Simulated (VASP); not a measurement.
# Gap of InSe, level by level, part 2 of 3

Wanted: bands and gap of InSe from one functional after another. LASPH is on for some levels and off for others; the table marks which. The start is a cell from a database of measured crystal structures.

VASP 6.6.1, plane waves and PAW; the level of theory is named at each step.

Still holding for the runs below: Spin-orbit coupling is off here; with elements this heavy it splits and shifts levels by tenths of an eV or more.

So far, least gap on mesh and path (eV): step 2 (bands, level LDA) 0.180.

## Step 3: Bands with PBEsol

This step: PBEsol; plane waves and PAW (In_d, Se) (VASP 6.6.1).

PBEsol restores the gradient expansion of exchange and is tuned for the cells of solids.

File INCAR:

```
SYSTEM = InSe
PREC = Accurate
ENCUT = 400
EDIFF = 1E-06
NELM = 100
ISMEAR = 0
SIGMA = 0.02
LREAL = .FALSE.
ALGO = Normal
GGA = PS
NBANDS = 33
LORBIT = 11
LWAVE = .FALSE.
LCHARG = .FALSE.
KPAR = 8
```

File POSCAR:

```
InSe
1.0
    2.0000000000      1.1547005384      8.3166666667
   -2.0000000000      1.1547005384      8.3166666667
    0.0000000000     -2.3094010768      8.3166666667
In Se
2 2
Direct
    0.0000000000      0.0000000000      0.0000000000
    0.1122000000      0.1122000000      0.1122000000
    0.6155000000      0.6155000000      0.6155000000
    0.8300000000      0.8300000000      0.8300000000
```

File KPOINTS:

```
Automatic mesh
0
Gamma
4 4 4
0 0 0
```

File KPOINTS_OPT:

```
Line mode
16
Line-mode
Reciprocal
  0.00000000   0.00000000   0.00000000 GAMMA
  0.50000000   0.00000000   0.00000000 L

  0.50000000   0.00000000   0.00000000 L
  0.50000000   0.17951802  -0.17951802 B1

  0.82048198   0.50000000   0.17951802 B
  0.50000000   0.50000000   0.50000000 Z

  0.50000000   0.50000000   0.50000000 Z
  0.00000000   0.00000000   0.00000000 GAMMA

  0.00000000   0.00000000   0.00000000 GAMMA
  0.33975901   0.00000000  -0.33975901 X

  0.66024099   0.33975901   0.00000000 Q
  0.50000000   0.50000000   0.00000000 F

  0.50000000   0.50000000   0.00000000 F
  0.66024099   0.66024099   0.17951802 P1

  0.66024099   0.66024099   0.17951802 P1
  0.50000000   0.50000000   0.50000000 Z

  0.50000000   0.00000000   0.00000000 L
  0.82048198   0.33975901   0.33975901 P
```

The projector-augmented-wave data sets are In_d and Se (PBE family, release 64).

On the command line:

```sh
$ mpirun -np 8 vasp_std
```

What it wrote:

```text
[banner, memory and clock lines left out]
running    8 mpi-ranks, on    1 nodes
 distrk:  each k-point on    1 cores,    8 groups
 distr:  one band on    1 cores,    1 groups

 POSCAR found type information on POSCAR InSe
 POSCAR found :  2 types and       4 ions
 [... a notice as in an earlier step ...]

 [... a notice as in an earlier step ...]

 LDA part: xc-table for (Slater+PW92), standard interpolation
 POSCAR, INCAR and KPOINTS ok, starting setup
 FFT: planning ... GRIDC
 FFT: planning ... GRID_SOFT
 FFT: planning ... GRID
 WAVECAR not read
 entering main loop
       N       E                     dE             d eps       ncg     rms          rms(c)
DAV:   1     0.321638455027E+03    0.32164E+03   -0.14246E+04   866   0.106E+03
DAV:   2     0.223544191564E+02   -0.29928E+03   -0.28387E+03   883   0.312E+02
DAV:   3    -0.143515543601E+02   -0.36706E+02   -0.36094E+02  1060   0.119E+02
DAV:   4    -0.159219966905E+02   -0.15704E+01   -0.15669E+01  1036   0.259E+01
DAV:   5    -0.159954848669E+02   -0.73488E-01   -0.73478E-01  1340   0.517E+00    0.653E+00
DAV:   6    -0.155485237928E+02    0.44696E+00   -0.66011E-01  1249   0.129E+01    0.396E+00
DAV:   7    -0.155148068874E+02    0.33717E-01   -0.27768E-01  1228   0.349E+00    0.113E+00
DAV:   8    -0.155116540541E+02    0.31528E-02   -0.26255E-02  1275   0.149E+00    0.526E-01
DAV:   9    -0.155117947077E+02   -0.14065E-03   -0.40650E-03  1066   0.412E-01    0.135E-01
DAV:  10    -0.155118353039E+02   -0.40596E-04   -0.25903E-04  1106   0.104E-01    0.645E-02
DAV:  11    -0.155118943450E+02   -0.59041E-04   -0.89198E-05  1122   0.723E-02    0.193E-02
DAV:  12    -0.155118908387E+02    0.35063E-05   -0.12554E-05  1315   0.343E-02    0.135E-02
DAV:  13    -0.155118934860E+02   -0.26473E-05   -0.38803E-06   834   0.792E-03    0.548E-03
DAV:  14    -0.155118938453E+02   -0.35928E-06   -0.93647E-07   810   0.109E-02
   1 F= -.15511894E+02 E0= -.15511894E+02  d E =-.180314E-22
 Start KPOINTS_OPT (optional k-point list driver)
k-point batch [1-13\144]
       N       E                     dE             ncg
DAV:   1     0.151578028620E+04   -0.37176E+04      858
DAV:   2    -0.239805507777E+04   -0.39138E+04      866
DAV:   3    -0.289423718376E+04   -0.49618E+03     1056
DAV:   4    -0.291663993182E+04   -0.22403E+02     1011
DAV:   5    -0.291762952613E+04   -0.98959E+00     1340
DAV:   6    -0.291764255195E+04   -0.13026E-01     1052
DAV:   7    -0.291764313706E+04   -0.58511E-03     1308
DAV:   8    -0.291764314923E+04   -0.12164E-04     1100
DAV:   9    -0.291764314958E+04   -0.35435E-06      708
[...]
k-point batch [144-144\144]
       N       E                     dE             ncg
DAV:   1     0.120554871255E+05   -0.91434E+03       66
DAV:   2     0.117664326747E+05   -0.28905E+03       66
DAV:   3     0.117329358282E+05   -0.33497E+02       75
DAV:   4     0.117314780022E+05   -0.14578E+01       84
DAV:   5     0.117314108678E+05   -0.67134E-01      100
DAV:   6     0.117314093299E+05   -0.15379E-02       92
DAV:   7     0.117314092960E+05   -0.33859E-04       92
DAV:   8     0.117314092951E+05   -0.87662E-06       84
```

Wall time 3.3 min (8 MPI ranks of AMD EPYC 7R43, shared host); peak memory 3.1 GiB.

OUTCAR, selected parts (step 3):

```text
The static configuration has the point symmetry C_3v.

 Found     13 irreducible k-points:

   NELECT =      38.0000    total number of electrons

 E-fermi :   4.3124

 k-point     1 :       0.0000    0.0000    0.0000
  band No.  band energies     occupation
    ...
     15       2.5119      2.00000
     16       2.8056      2.00000
     17       2.8056      2.00000
     18       2.9382      2.00000
     19       2.9382      2.00000
     20       5.8451      0.00000
     21       6.1296      0.00000
     22       8.4498      0.00000
     23       8.4498      0.00000
     24       9.1866      0.00000
    ...

 k-point     2 :       0.2500    0.0000    0.0000
  band No.  band energies     occupation
    ...
     15       0.5680      2.00000
     16       2.1357      2.00000
     17       2.2013      2.00000
     18       2.3915      2.00000
     19       3.0942      2.00000
     20       6.0453      0.00000
     21       6.2645      0.00000
     22       8.0613      0.00000
     23       8.3042      0.00000
     24       8.8206      0.00000
    ...

  Total        0.6218383      0.6218383     -0.1570668      0.0000000     -0.0000000      0.0000000
  in kB        8.6454613      8.6454613     -2.1837104      0.0000000     -0.0000000      0.0000000
  external PRESSURE =       5.0357374 kB  Pullay stress =       0.0000000 kB

 POSITION                                       TOTAL-FORCE (eV/Angst)
 -----------------------------------------------------------------------------------
      0.00000      0.00000      0.00000         0.000000      0.000000      0.160346
      0.00000      0.00000      2.79939         0.000000      0.000000     -0.158310
      0.00000      0.00000     15.35673         0.000000     -0.000000     -0.037753
      0.00000      0.00000     20.70850         0.000000     -0.000000      0.035717
 -----------------------------------------------------------------------------------
    total drift:                                0.000000     -0.000000     -0.000141

  FREE ENERGIE OF THE ION-ELECTRON SYSTEM (eV)
  ---------------------------------------------------
  free  energy   TOTEN  =       -15.5118938453 eV

  energy  without entropy=      -15.5118938453  energy(sigma->0) =      -15.51189385

 total charge
# of ion       s       p       d       tot
------------------------------------------
    1        0.856   0.675   9.886  11.417
    2        0.856   0.677   9.886  11.419
    3        1.474   2.331   0.023   3.829
    4        1.473   2.332   0.024   3.830
--------------------------------------------------
tot          4.661   6.016  19.819  30.495

[... 8 parts as in an earlier step ...]

[... 5 further parts left out ...]
```

The PAW data sets were made with PBE, which is usual practice but a small mismatch for other functionals.

This step gave:

```yaml
scf_cycles: 14
free_energy_toten: -15.51 eV
fermi_energy: 4.312 eV
pressure: 0.5036 GPa
least_gap_on_mesh_and_path: 0.2755 eV
least_direct_gap_on_mesh_and_path: 0.2755 eV
```

The electronic bands at the labelled points (eV, zero at the valence-band top; v1 is the highest filled band, c1 the lowest empty one):

```tsv
point	v4	v3	v2	v1	c1	c2	c3	c4
Γ	-1.36	-1.36	-1.23	-1.23	1.68	1.96	4.28	4.28
L	-2.50	-2.42	-2.26	-1.72	1.03	1.90	3.54	3.89
B1	-3.75	-2.61	-2.32	-1.81	1.56	2.38	3.24	4.31
jump to B	-3.75	-2.61	-2.32	-1.81	1.56	2.38	3.24	4.31
Z	-1.43	-1.15	-1.15	0.00	0.28	2.03	4.18	4.18
Γ	-1.36	-1.36	-1.23	-1.23	1.68	1.96	4.28	4.28
X	-3.77	-2.65	-2.30	-1.78	1.63	2.26	3.29	4.27
jump to Q	-3.77	-2.65	-2.30	-1.78	1.63	2.26	3.29	4.27
F	-2.75	-2.58	-2.06	-1.56	1.01	1.90	3.17	3.43
P1	-2.67	-2.55	-2.10	-1.72	1.27	1.70	3.23	3.64
Z	-1.43	-1.15	-1.15	0.00	0.28	2.03	4.18	4.18
jump to L	-2.50	-2.42	-2.26	-1.72	1.03	1.90	3.54	3.89
P	-2.67	-2.55	-2.10	-1.72	1.27	1.70	3.23	3.64
```

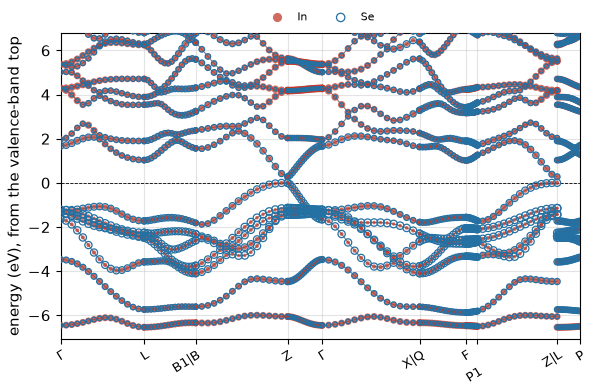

Electronic bands along the path; dots are coloured as in the legend, and their area grows with the weight.

Force by atom:

```tsv
atom	x (eV/Å)	y (eV/Å)	z (eV/Å)	size
In1	0.000	0.000	0.160	0.160
In2	0.000	0.000	-0.158	0.158
Se3	0.000	0.000	-0.038	0.038
Se4	0.000	0.000	0.036	0.036
```

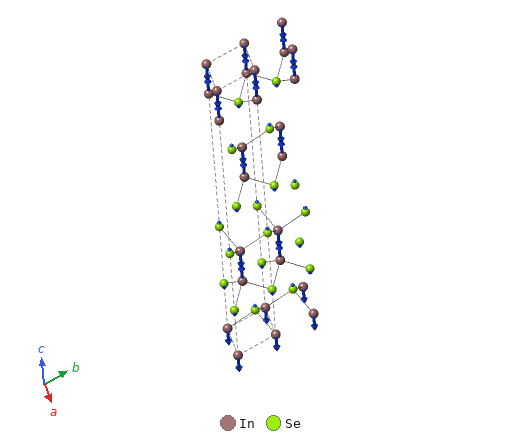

Force as arrows, the longest 0.160 eV/Å. Bonds to atoms that aren't drawn are left out. 1×2×1 conventional cells are drawn. Some periodic images of atoms are drawn too.

The gap is 0.28 eV, direct at Z. Against LDA that is +0.10 eV; the cost is about the same.

## Step 4: Bands with r2SCAN

This step: r2SCAN; plane waves and PAW (In_d, Se) (VASP 6.6.1).

r2SCAN adds the kinetic-energy density, costs more than a GGA and is run with LASPH.

INCAR: that of step 3 with these lines changed.

```diff
@@ -9,3 +9,4 @@
 ALGO = Normal
-GGA = PS
+METAGGA = R2SCAN
+LASPH = .TRUE.
 NBANDS = 33
```

POSCAR is that of step 3.

KPOINTS is that of step 3.

KPOINTS_OPT is that of step 3.

On the command line:

```sh
$ mpirun -np 8 vasp_std
```

What it wrote:

```text
[banner, memory and clock lines left out]
running    8 mpi-ranks, on    1 nodes
[...]
[... a notice as in an earlier step ...]

 [... a notice as in an earlier step ...]

 LDA part: xc-table for (None), standard interpolation
 POSCAR, INCAR and KPOINTS ok, starting setup
[...]
entering main loop
       N       E                     dE             d eps       ncg     rms          rms(c)
DAV:   1     0.263747992722E+03    0.26375E+03   -0.14564E+04   866   0.108E+03
DAV:   2    -0.439155289959E+02   -0.30766E+03   -0.29175E+03   891   0.319E+02
DAV:   3    -0.819834245326E+02   -0.38068E+02   -0.37431E+02  1044   0.122E+02
DAV:   4    -0.836377562917E+02   -0.16543E+01   -0.16507E+01  1036   0.269E+01
[...]
DAV:  11    -0.763772583614E+02   -0.50927E-04   -0.15503E-04  1050   0.750E-02    0.552E-02
DAV:  12    -0.763772541872E+02    0.41742E-05   -0.25576E-05  1028   0.284E-02    0.148E-02
DAV:  13    -0.763772540641E+02    0.12304E-06   -0.33032E-06   972   0.110E-02
   1 F= -.76377254E+02 E0= -.76377254E+02  d E =-.213861E-12
 Start KPOINTS_OPT (optional k-point list driver)
k-point batch [1-13\144]
       N       E                     dE             ncg
DAV:   1     0.144117300514E+04   -0.37922E+04      858
DAV:   2    -0.259620204264E+04   -0.40374E+04      858
DAV:   3    -0.311682673539E+04   -0.52062E+03     1040
DAV:   4    -0.313976419589E+04   -0.22937E+02     1004
DAV:   5    -0.314090244755E+04   -0.11383E+01     1444
DAV:   6    -0.314091391209E+04   -0.11465E-01     1036
DAV:   7    -0.314091460008E+04   -0.68799E-03     1460
DAV:   8    -0.314091461045E+04   -0.10375E-04      988
DAV:   9    -0.314091461078E+04   -0.32736E-06      700
[...]
k-point batch [144-144\144]
       N       E                     dE             ncg
DAV:   1     0.120479383768E+05   -0.92189E+03       66
DAV:   2     0.117506176428E+05   -0.29732E+03       66
DAV:   3     0.117156818739E+05   -0.34936E+02       75
DAV:   4     0.117141843985E+05   -0.14975E+01       84
DAV:   5     0.117141078214E+05   -0.76577E-01      100
DAV:   6     0.117141059211E+05   -0.19003E-02      100
DAV:   7     0.117141058852E+05   -0.35863E-04      100
DAV:   8     0.117141058851E+05   -0.16391E-06       76
```

It took 12 min on 8 MPI ranks; peak memory 3.2 GiB.

From OUTCAR (step 4):

```text
  Total        1.2647264      1.2647264      0.5584337      0.0000000      0.0000000      0.0000000
  in kB       17.5835780     17.5835780      7.7639426      0.0000000      0.0000000      0.0000000
  external PRESSURE =      14.3103662 kB  Pullay stress =       0.0000000 kB

 POSITION                                       TOTAL-FORCE (eV/Angst)
 -----------------------------------------------------------------------------------
      0.00000      0.00000      0.00000         0.000000     -0.000000      0.088800
      0.00000      0.00000      2.79939         0.000000     -0.000000     -0.084202
      0.00000      0.00000     15.35673         0.000000     -0.000000      0.049163
      0.00000      0.00000     20.70850         0.000000      0.000000     -0.053761
 -----------------------------------------------------------------------------------
    total drift:                               -0.000000     -0.000000     -0.001479

  FREE ENERGIE OF THE ION-ELECTRON SYSTEM (eV)
  ---------------------------------------------------
  free  energy   TOTEN  =       -76.3772540641 eV

  energy  without entropy=      -76.3772540641  energy(sigma->0) =      -76.37725406

[... 2 parts as in an earlier step ...]

[... 1 further part left out ...]
[key lines of the parts left out:]
E-fermi :   4.1665
```

Electronic bands along the path, in eV, zero at the valence-band top; v1 is the highest filled band, c1 the lowest empty one:

```tsv
point	v4	v3	v2	v1	c1	c2	c3	c4
Γ	-1.44	-1.44	-1.31	-1.31	2.10	2.54	4.66	4.66
L	-2.53	-2.51	-2.35	-1.76	1.39	2.29	3.99	4.34
B1	-3.83	-2.66	-2.38	-1.87	1.85	2.75	3.62	4.75
jump to B	-3.83	-2.66	-2.38	-1.87	1.85	2.75	3.62	4.75
Z	-1.51	-1.23	-1.23	0.00	0.81	2.59	4.57	4.57
Γ	-1.44	-1.44	-1.31	-1.31	2.10	2.54	4.66	4.66
X	-3.85	-2.71	-2.36	-1.84	1.90	2.65	3.67	4.72
jump to Q	-3.85	-2.71	-2.36	-1.84	1.90	2.65	3.67	4.72
F	-2.81	-2.67	-2.15	-1.60	1.41	2.25	3.62	3.89
P1	-2.72	-2.64	-2.18	-1.75	1.66	2.05	3.69	4.09
Z	-1.51	-1.23	-1.23	0.00	0.81	2.59	4.57	4.57
jump to L	-2.53	-2.51	-2.35	-1.76	1.39	2.29	3.99	4.34
P	-2.72	-2.64	-2.18	-1.75	1.66	2.05	3.69	4.09
```

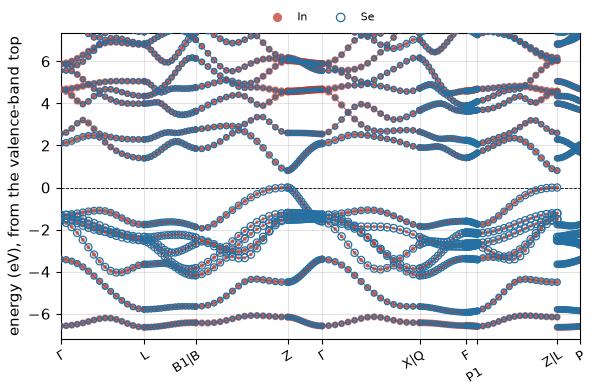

Electronic bands along the path; dots are coloured as in the legend, and their area grows with the weight.

The gap is 0.81 eV, direct at Z. Against LDA that is +0.62 eV; this run took 4.0 times the core time.

## Step 5: Bands with TB-mBJ

This step: TB-mBJ; plane waves and PAW (In_d, Se) (VASP 6.6.1).

TB-mBJ is a local potential fitted to gaps: it costs far less than a hybrid but gives no energy.

INCAR: that of step 4 with these lines changed.

```diff
@@ -4,3 +4,3 @@
 EDIFF = 1E-06
-NELM = 100
+NELM = 150
 ISMEAR = 0
@@ -9,3 +9,3 @@
 ALGO = Normal
-METAGGA = R2SCAN
+METAGGA = MBJ
 LASPH = .TRUE.
```

POSCAR is that of step 4.

KPOINTS is that of step 4.

KPOINTS_OPT is that of step 4.

On the command line:

```sh
$ mpirun -np 8 vasp_std
```

What it wrote:

```text
[... set-up lines as in an earlier step ...]
 entering main loop
       N       E                     dE             d eps       ncg     rms          rms(c)
DAV:   1     0.114057043842E+04    0.11406E+04   -0.14038E+04   866   0.105E+03
DAV:   2     0.844046484066E+03   -0.29652E+03   -0.28099E+03   898   0.306E+02
DAV:   3     0.808746037649E+03   -0.35300E+02   -0.34684E+02  1061   0.116E+02
DAV:   4     0.807223095432E+03   -0.15229E+01   -0.15197E+01  1035   0.251E+01
[...]
DAV:  76     0.811492791231E+03   -0.31334E-05   -0.22298E-11   429   0.296E-05    0.244E-05
DAV:  77     0.811492789467E+03   -0.17639E-05   -0.14877E-11   429   0.210E-05    0.203E-05
DAV:  78     0.811492789910E+03    0.44225E-06    0.62898E-12   429   0.114E-05
   1 F= 0.81149279E+03 E0= 0.81149279E+03  d E =-.945695E-17
 Start KPOINTS_OPT (optional k-point list driver)
k-point batch [1-13\144]
       N       E                     dE             ncg
DAV:   1     0.155821566157E+04   -0.36752E+04      866
DAV:   2    -0.233334414844E+04   -0.38916E+04      866
DAV:   3    -0.284728370416E+04   -0.51394E+03     1048
DAV:   4    -0.286978822355E+04   -0.22505E+02     1011
DAV:   5    -0.287144132547E+04   -0.16531E+01     1652
DAV:   6    -0.287145010605E+04   -0.87806E-02     1130
DAV:   7    -0.287145055183E+04   -0.44578E-03     1532
DAV:   8    -0.287145056532E+04   -0.13489E-04     1299
DAV:   9    -0.287145056577E+04   -0.44918E-06      860
[...]
k-point batch [144-144\144]
       N       E                     dE             ncg
DAV:   1     0.120585258978E+05   -0.91130E+03       66
DAV:   2     0.117707293174E+05   -0.28780E+03       66
DAV:   3     0.117370853810E+05   -0.33644E+02       75
DAV:   4     0.117356233624E+05   -0.14620E+01       84
DAV:   5     0.117355145444E+05   -0.10882E+00      132
DAV:   6     0.117355139564E+05   -0.58801E-03      100
DAV:   7     0.117355139415E+05   -0.14902E-04      124
DAV:   8     0.117355139411E+05   -0.38939E-06       84
```

Elapsed: 10 min, on 8 MPI ranks; peak memory 3.5 GiB; 79 min of CPU time.

From OUTCAR (step 5):

```text
  Total     -138.0536189   -138.0536189   -139.6503799     -0.0000000      0.0000000      0.0000000
  in kB    -1919.3689658  -1919.3689659  -1941.5688431     -0.0000000      0.0000000      0.0000000
  external PRESSURE =   -1926.7689250 kB  Pullay stress =       0.0000000 kB

 POSITION                                       TOTAL-FORCE (eV/Angst)
 -----------------------------------------------------------------------------------
      0.00000      0.00000      0.00000         0.000000     -0.000000      1.729649
      0.00000      0.00000      2.79939         0.000000      0.000000     -1.664278
      0.00000      0.00000     15.35673         0.000000      0.000000      0.031844
      0.00000      0.00000     20.70850         0.000000      0.000000     -0.097214
 -----------------------------------------------------------------------------------
    total drift:                               -0.000000     -0.000000      0.053686

  FREE ENERGIE OF THE ION-ELECTRON SYSTEM (eV)
  ---------------------------------------------------
  free  energy   TOTEN  =       811.4927899096 eV

  energy  without entropy=      811.4927899096  energy(sigma->0) =      811.49278991

[... 2 parts as in an earlier step ...]

[... 1 further part left out ...]
[key lines of the parts left out:]
E-fermi :   4.5999
```

This functional is a potential without an energy, so its energies, forces and stress mean nothing and are not read.

Electronic bands along the path, in eV, zero at the valence-band top; v1 is the highest filled band, c1 the lowest empty one:

```tsv
point	v4	v3	v2	v1	c1	c2	c3	c4
Γ	-1.46	-1.39	-1.34	-1.34	2.35	2.99	4.76	4.76
L	-2.41	-2.33	-2.27	-1.57	1.70	2.55	4.25	4.51
B1	-3.57	-2.50	-2.24	-1.65	2.13	2.97	3.73	4.92
jump to B	-3.57	-2.50	-2.24	-1.65	2.13	2.97	3.73	4.92
Z	-1.52	-1.27	-1.27	0.00	1.30	2.99	4.67	4.67
Γ	-1.46	-1.39	-1.34	-1.34	2.35	2.99	4.76	4.76
X	-3.59	-2.53	-2.22	-1.62	2.17	2.89	3.76	4.89
jump to Q	-3.59	-2.53	-2.22	-1.62	2.17	2.89	3.76	4.89
F	-2.62	-2.55	-2.10	-1.41	1.79	2.45	3.91	4.12
P1	-2.54	-2.53	-2.12	-1.53	1.99	2.30	3.97	4.29
Z	-1.52	-1.27	-1.27	0.00	1.30	2.99	4.67	4.67
jump to L	-2.41	-2.33	-2.27	-1.57	1.70	2.55	4.25	4.51
P	-2.54	-2.53	-2.12	-1.53	1.99	2.30	3.97	4.29
```

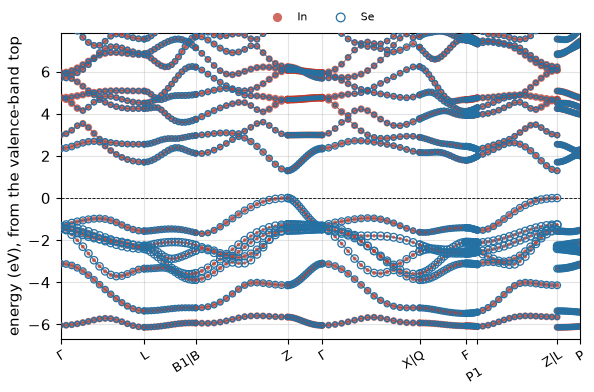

Electronic bands along the path; dots are coloured as in the legend, and their area grows with the weight.

The gap is 1.30 eV, direct at Z. Against LDA that is +1.12 eV; this run took 3.4 times the core time.

(Continued in part 3 of 3.)

[Lines on the potential files, build, host, timing and source positions are cut from VASP's logs without a mark.]

[Logs are printed without paths, hosts, clocks, repeated set-up lines and the standing remarks that a program may print on its own settings, such as how far it seeks lower states.]

[Hosts, paths, dates, database ids (printed as entryN), source tags and the programs' standing remarks are cut or masked in the printed files.]

[A measured line is paired with the nearest computed mode of its activity, which favours agreement.]

[In band tables of VASP the shares of atoms and orbitals are scaled to a sum of 1 inside the atoms' spheres.]
